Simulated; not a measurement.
# Si_S in ZnS (F-43m), charge −2, part 2 of 2

One charge state (−2) of a substitutional impurity in ZnS (F-43m), run in a cell of 54 host atoms with 1 S taken out and 1 Si put in.

Plane-wave PAW DFT, r2SCAN; relaxation and single points of a defect supercell at fixed charge in a uniform background.

So far: The starting structure; Geometry, r2SCAN.

### 3. Single point

Level of this step: plane-wave PAW DFT, r2SCAN; single point of a charged defect supercell on the structure relaxed with r2SCAN; PAW set soft_1.

Defect states can disperse in a cell of this size, so the energy is taken again at a 2×2×2 shifted mesh, on the relaxed structure. This run also reports how far each state near the gap is spread.

The sampling is now a 2×2×2 shifted mesh.

The input, qm2.point/input.yaml:

```yaml
crystal:
  checkpoint: "../qm2.relax.run"
  host: checkpoint
total_charge: -2
basis:
  ecutwfc: 500
  xc_grid: 2
hamiltonian:
  xc: r2scan
  pseudopotentials: { kind: paw, paw: { folder: soft_1 } }
kpoints:
  mp_grid: { grid: [2, 2, 2], shift: [0.5, 0.5, 0.5] }
scf:
  occupations: { method: fermi_dirac, width: 0.01 }
  max_iter: 100
output:
  forces: true
  eigenvalues: true
  charged_corrections:
    epsilon: 6.09
    static_epsilon: 9.21
    defect_position: [0.25, 0.583333, 0.583333]
  eigenstates: { localisation: true }
  populations: true
  band_densities: [{ bands: [v1, v1] }, { bands: [c1, c1] }]
  write_density: true
  write_potential: true
  volumetric_format: npy
checkpoint:
  read: "../qm2.relax.run"
  write: "../qm2.point.run"
  compress: false
  write_wavefunctions: false
  write_every: 100000
```

Launch:

```bash
$ dft run input.yaml --threads 4 --pin off --max-ram 15073MiB --backend cpu --events-out ev --progress --plain --runs-dir out
```

Numbers of over 12 decimals in the logs are rounded to 6 here.

The log of the run:

```text
[...]
crystal.checkpoint: the structure is that of <dir>, a `relax` run, at its step 5: its result, under r2scan at a charge of -2 e; 54 atoms read, 0 with a starting moment; crystal.structure_sha256 for this input is
[...]
Crystal: 54 atoms, lattice volume = 1057.178 Å³
Basis set: ecut = 500 eV, 26813 PW (Γ), exchange–correlation on 180×180×180 points (8 copies of the dense FFT grid, shifted against one another)
Bands: 297, of which v1, the nominal top of the filled ones, is band 243 counted from 1 (242 counted from 0)
Symmetry: 1 space group operations
[...]
k-points: 4 of 8 (time reversal used)
[...]
Stability of the state it starts from, as read at its close in the unpolarized treatment: not read negative (Ritz values of 1 − χ₀K, real part plus size of imaginary part, from 0.92 to 1.1, by its mixing steps under no symmetry)
[...]
SCF iter   9: F=-114017.742120 eV  HF=-114017.742120 eV  |F-HF|=3.16e-9  |Δ(HF+E_count)|=   3.43e-8  Δρ=1.05e-6  dr2=1.35e-8  dr2_τ=1.96e-10  ethr=1.71e-11  ⟨swp⟩=9.0  Hψ=8532  notcnv=0
SCF 1 converged in 9 iterations: F = -114017.742120 eV  dr2 = 1.35e-8
[...]
SCF converged after 9 iterations
Free energy (F): -114017.742120 eV
[...]
Internal energy: -114017.742120 eV  (E = F + TS)
E sigma→0 (E₀):  -114017.742120 eV
Fermi energy:    7.922124 eV
[...]
--- Forces (eV/Å), atoms counted from 1 ---
  atom   1  Zn     0.02940529     0.02551323     0.02629719
  atom   2  S     -0.02705826    -0.02569470    -0.02484297
  [... 1 atom left out ...]
  atom   4  S     -0.02758987    -0.02000739    -0.02869837
  [... 5 atoms left out ...]
  atom  10  Si     0.03698851     0.03624300     0.03774374
  [... 1 atom left out ...]
  atom  12  S     -0.02842867    -0.03140061     0.00765193
  [... 3 atoms left out ...]
  atom  16  S     -0.03130723     0.00903127    -0.03049647
  atom  17  Zn     0.06114783     0.00678254     0.00677247
  [... 10 atoms left out ...]
  atom  28  S      0.00690249    -0.03530914    -0.03028033
  atom  29  Zn     0.00690515     0.06044335     0.00447750
  [... 3 atoms left out ...]
  atom  33  Zn     0.00514701     0.00608346     0.05772906
  [... 1 atom left out ...]
  atom  35  Zn     0.04156815     0.03987351     0.04605666
  [... 10 atoms left out ...]
  atom  46  S     -0.01880944    -0.03193705    -0.02539139
  [... 8 atoms left out ...]
  max |Σ_I F_I| component: 1.04e-3 eV/Å
--- Charged-cell corrections in eV (Makov–Payne, q = -2.000 e, ε = 6.090 of the electrons, 9.210 with the ions) ---
[...]
E_corr1          = +1.340772  (monopole, q²α_M/2εL)
  F Makov-Payne    = n/a  (the rows are of the electrons' constant alone; dft place-levels tells what screens the charge)
[...]
--- Band table (eV) ---
[...]
[... further k-points left out ...]
--- Löwdin populations: 54 sites ---
  site symbol       q [e]
     0     Zn     10.6838
     1      S      7.1547
  [... 1 atom left out ...]
     3      S      7.1514
  [... 5 atoms left out ...]
     9     Si      5.9714
  [... 1 atom left out ...]
    11      S      7.1521
  [... 3 atoms left out ...]
    15      S      7.1520
    16     Zn     10.7475
  [... 10 atoms left out ...]
    27      S      7.1521
    28     Zn     10.7476
  [... 3 atoms left out ...]
    32     Zn     10.7475
  [... 1 atom left out ...]
    34     Zn     10.7566
  [... 10 atoms left out ...]
    45      S      7.1514
  [... 8 atoms left out ...]
  spilling = 0.011026 (of n_electrons = 486.000000)
--- Band densities, each state counted as filled ---
  window                                       electrons  max residual (eV)  cut levels
  bands: [v1, v1]                               2.000000             1.1e-9           0
  bands: [c1, c1]                               2.000000             2.2e-4           0
```

Wall time 3.9 min (4 threads of Arm Neoverse V1, shared host); peak memory 7.2 GiB.

Under r2SCAN at a 2×2×2 shifted mesh the largest force component on this structure is 0.08 eV/Å.

From eigenstates.tsv, first k-point; energies on the run's zero. The participation number counts the atoms that a state is spread over, of 54; bands count from 0.

```csv
spin,band,energy (eV),occupation,participation,largest share on,share
both,237,5.009,2.00,30.6,S38,0.07
both,238,5.313,2.00,37.8,S50,0.04
both,239,5.313,2.00,37.8,S42,0.04
both,240,6.854,2.00,6.0,Si10,0.31
both,241,7.115,2.00,6.4,Si10,0.31
both,242,7.116,2.00,6.4,Si10,0.31
both,243,8.722,0.00,48.5,Zn1,0.03
both,244,9.365,0.00,45.6,Zn1,0.03
both,245,9.601,0.00,39.6,Zn3,0.05
both,246,9.704,0.00,46.0,Zn13,0.03
both,247,9.704,0.00,46.0,Zn21,0.03
```

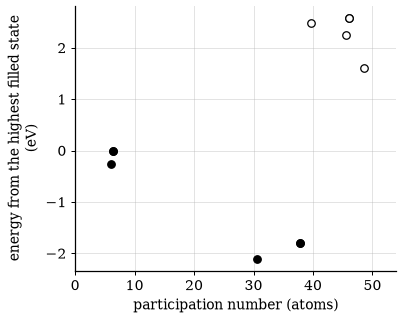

States next to the filling edge at the first k-point: energy against spread. Filled marks are occupied, open marks empty.

Under r2SCAN at the first k-point of a 2×2×2 shifted mesh, the highest filled state is spread over 6 of 54 atoms, and the lowest empty one, 1.61 eV above it, is spread over 49 of 54 atoms.

Valence electrons by atom (Löwdin), nearest atoms first, with the excess over far atoms of the same element, which can also hold differences between inequivalent host sites (the log counts sites from 0):

```csv
atom,distance from the centre (Å),electrons,excess
Si10,0.03,5.971,-
Zn35,2.21,10.757,0.075
Zn29,2.26,10.748,0.066
Zn17,2.26,10.748,0.066
Zn33,2.26,10.747,0.066
S12,3.84,7.152,-0.003
S28,3.84,7.152,-0.003
S16,3.84,7.152,-0.003
```

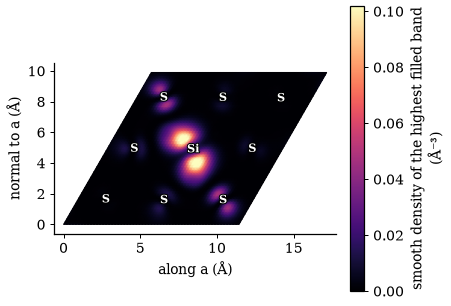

Smooth density of the highest filled band in the ac plane at fractional y = 0.583, through the centre, with atoms of S and Si within 0.45 Å of it.

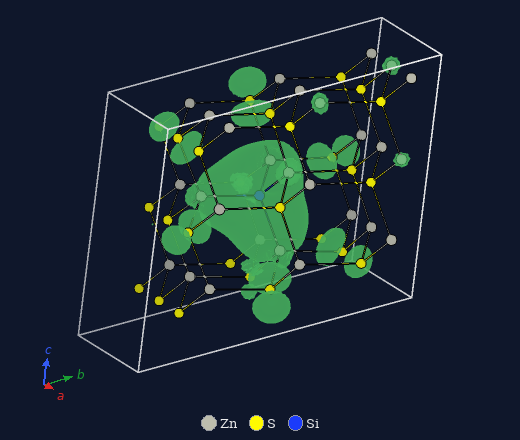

Surface of smooth density of the highest filled band = 0.01 Å⁻³, which holds about 70 % of the integral of its size.

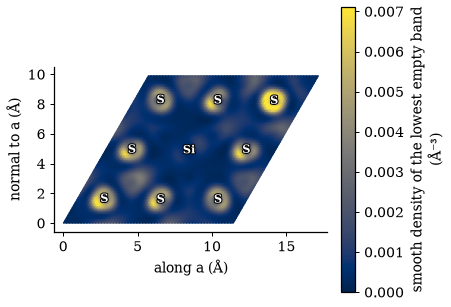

Smooth density of the lowest empty band in the ac plane at fractional y = 0.583, through the centre, with atoms of S and Si within 0.45 Å of it.

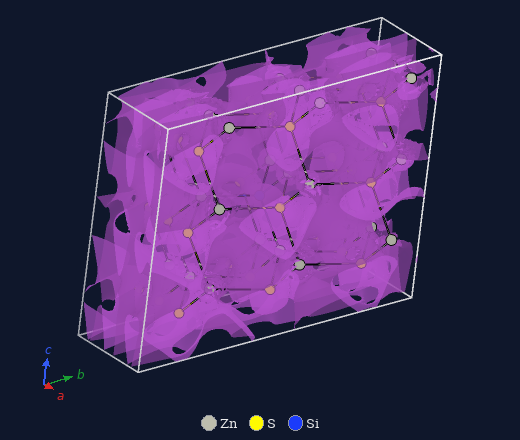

Surface of smooth density of the lowest empty band = 0.0018 Å⁻³, which holds about 70 % of the integral of its size.

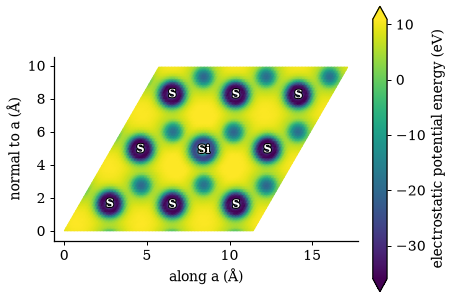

Electrostatic potential energy in the ac plane at fractional y = 0.583, through the centre, with atoms of S and Si within 0.45 Å of it. With pseudopotentials it is smooth inside the atoms' cores, unlike the true potential.

From the caveats of place-levels on the r2SCAN run of this state at a 2×2×2 shifted mesh, each cut to its opening words:

- charge −2: it parts from the run that its charge is read beside by 2 carriers, of which the mean alone is read, by its potential at epsilon 6.09, taken for that of held [...]
- charge −2: its alignment with the host at atomic sites is doubtful: the mean over the far sites moves by +0.1291 eV from their farther parts to their nearer, more than [...]

### 4. Results

| Quantity | Value |
| --- | --- |
| charge | −2 |
| total moment | none, the run has no spin polarisation |
| energy gained in the first finished relaxation of this state as set up | 1.09 eV, from the randomly displaced start |
| largest displacement from the ideal sites | 0.12 Å |
| neighbours of Si10 | Zn 2.25, Zn 2.25, Zn 2.25, Zn 2.25, S 3.81, S 3.82, S 3.82, S 3.86, S 3.86, S 3.86, S 3.86, S 3.86, S 3.86, S 3.87 Å |
| correction by place-levels, image charge and alignment (r2SCAN) | 0.90 eV |
| move of Si10 off its site | 0.04 Å |
| highest filled state at the first k-point | spread over 6 of 54 atoms |
| lowest empty state at the first k-point | 1.61 eV above it, spread over 49 of 54 atoms |

At charge −2 the cell relaxes by 1.09 eV from its start (a figure that depends in part on that start) in its first finished relaxation; after the last one (r2SCAN) atoms stand up to 0.12 Å from the ideal sites; at the first k-point the highest filled state is spread over 6 of 54 atoms and the lowest empty one lies 1.61 eV above it. place-levels (r2SCAN) holds charge −2 at 0 μB, and puts (−1/−2) at 2.15 eV above the valence top, with a gap of 2.70 eV. The energy fell by 1.092 eV from the randomly displaced start; against the sites as typed, Zn35 ends farthest off, by 0.12 Å, once the mean shift is taken out. Against a neutral run at the same places, place-levels reads the difference in charge as narrow (1.21 Å where it is widest against the cell, wide from 1.62 Å); the carrier so read can be that of either run. Keep in mind: r2SCAN makes the gap too small and tends to spread out bound carriers.

[Logs are printed without paths, hosts, clocks, repeated set-up lines and the standing remarks that a program may print on its own settings, such as how far it seeks lower states.]

[Hosts, paths, dates, database ids (printed as entryN), source tags and the programs' standing remarks are cut or masked in the printed files.]

[A defect's name tells the site on which it was built; relaxed atoms can leave that site.]

[For some hosts the program warned that the k-mesh of the response run may be too coarse for force constants and the static dielectric constant; such warnings are not shown here.]
